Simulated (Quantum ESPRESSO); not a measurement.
# Energy of Hg along an even scaling of the cell

System: Hg (C2/m, 1 atom in the cell).
Method: Kohn-Sham DFT of a periodic cell, PBE, SSSP 1.3 efficiency PBE, no spin polarisation (Quantum ESPRESSO 7.5).

The 7 runs differ only in the geometry, by an even scaling of the cell at fixed fractional positions. The structure derives from a Materials Project entry.

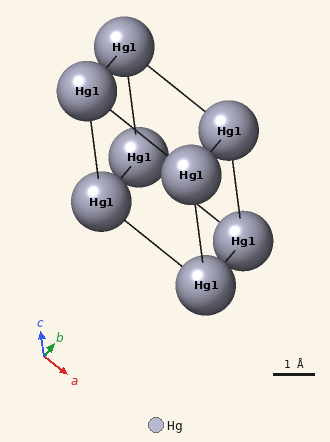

Figure 1. The structure of run 4 (spheres-only view of the cell of the calculation, seen slightly off an axis; atoms are numbered from 1 in the order of the input).

## The input of run 4
```
&CONTROL
  calculation = 'scf'
  prefix = 'pwscf'
  outdir = './tmp'
  pseudo_dir = './pseudo'
  tprnfor = .true.
  tstress = .true.
  disk_io = 'low'
/
&SYSTEM
  ibrav = 0
  nat = 1
  ntyp = 1
  ecutwfc = 60
  nbnd = 16
  occupations = 'smearing'
  smearing = 'fd'
  degauss = 0.00367493
/
&ELECTRONS
  conv_thr = 2d-10
  electron_maxstep = 120
  mixing_beta = 0.5
/
ATOMIC_SPECIES
Hg   200.5920 Hg_ONCV_PBE-1.0.oncvpsp.upf
CELL_PARAMETERS angstrom
   2.1243184923   -2.6725824964    0.0000000000
   2.1243184923    2.6725824964    0.0000000000
  -2.1151288124    0.0000000000    2.8921990043
ATOMIC_POSITIONS crystal
Hg     0.0000000000    0.0000000000    0.0000000000
K_POINTS automatic
9 9 9 0 0 0
```

## File pp_density.in of run 4
```
&INPUTPP
  prefix = 'pwscf'
  outdir = './tmp'
  filplot = 'density.dat'
  plot_num = 0
/
&PLOT
  nfile = 1
  filepp(1) = 'density.dat'
  iflag = 3
  output_format = 6
  fileout = 'density.cube'
/
```

## File pp_potential.in of run 4
```
&INPUTPP
  prefix = 'pwscf'
  outdir = './tmp'
  filplot = 'potential.dat'
  plot_num = 11
/
&PLOT
  nfile = 1
  filepp(1) = 'potential.dat'
  iflag = 3
  output_format = 6
  fileout = 'potential.cube'
/
```

## File pp_elf.in of run 4
```
&INPUTPP
  prefix = 'pwscf'
  outdir = './tmp'
  filplot = 'elf.dat'
  plot_num = 8
/
&PLOT
  nfile = 1
  filepp(1) = 'elf.dat'
  iflag = 3
  output_format = 6
  fileout = 'elf.cube'
/
```

Command:
```bash
OMP_NUM_THREADS=1 pw.x -in pw.in > pw.out
OMP_NUM_THREADS=1 pp.x -in pp_density.in > pp_density.out
OMP_NUM_THREADS=1 pp.x -in pp_potential.in > pp_potential.out
OMP_NUM_THREADS=1 pp.x -in pp_elf.in > pp_elf.out
```

Run 2 has the same physical settings and fractional positions; its lattice vectors (Å) are:
```
   2.095608   -2.636462    0.000000
   2.095608    2.636462    0.000000
  -2.086542    0.000000    2.853110
```

## Results, with one run withheld

```csv
run,volume per atom (Å³),"free energy per atom, from the lowest run given (meV)",pressure (GPa)
1,30.870,0.00,−0.70
2,31.527,?,?
3,32.184,5.34,−0.74
4,32.840,8.08,−0.73
5,33.497,10.70,−0.69
6,34.154,13.23,−0.69
7,34.811,15.84,−0.72
```

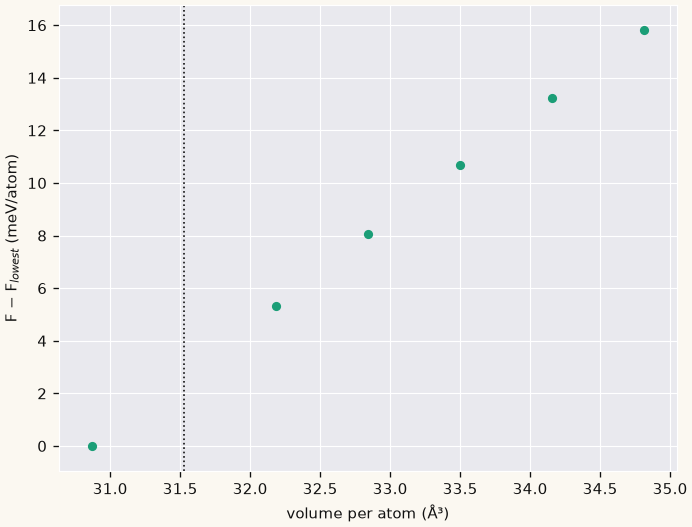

Figure 2. Free energy per atom of the runs given; the dotted line marks run 2.

Fit the runs given and predict run 2.

A cubic polynomial in V^(−2/3) (the Birch–Murnaghan form), fitted to the 6 runs given, misses them by at most 0.05 meV per atom. With x = V^(−2/3) − 0.09717 Å⁻², it reads F = 8.7448 − 2054.7 x + 15872 x² + 8.891e+05 x³ (meV per atom). At run 2 it gives 2.68 meV per atom, and the run itself gives 2.64. The slope of the fit gives a pressure −dF/dV of −0.66 GPa there, and the run prints −0.73 GPa. The two needn't agree exactly: the fit is approximate, and the printed stress is taken on a finite basis. The fit has no minimum inside this range.

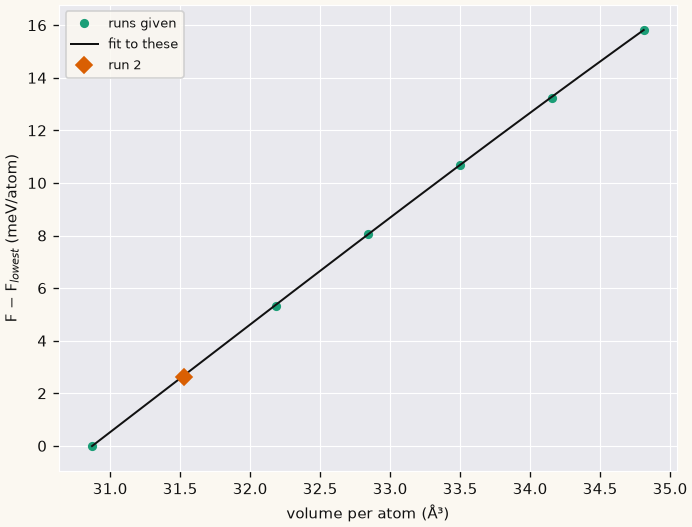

Figure 3. The fit and the withheld run.

## Some lines of the output (run 2)
```
[...]
     unit-cell volume          =     212.7535 (a.u.)^3
     number of k points=   205  Fermi-Dirac smearing, width (Ry)=  0.0037
     total energy              =    -310.14011962 Ry
     total energy              =    -310.14076276 Ry
     total energy              =    -310.14079053 Ry
     total energy              =    -310.14079516 Ry
     total energy              =    -310.14079513 Ry
     total energy              =    -310.14079594 Ry
     total energy              =    -310.14079595 Ry
     the Fermi energy is     9.8475 ev
!    total energy              =    -310.14079595 Ry
     The total energy is F=E-TS. E is the sum of the following terms:
     Computing stress (Cartesian axis) and pressure
          total   stress  (Ry/bohr**3)                   (kbar)     P=       -7.29
```

Notes: Spin–orbit coupling is left out, which matters for Hg.

Timing: 7 timed runs behind this (PBE single point) took 84 s to 1.9 min of wall time each (median 89 s), on one thread of Arm Neoverse V1. The hosts were shared with other jobs.
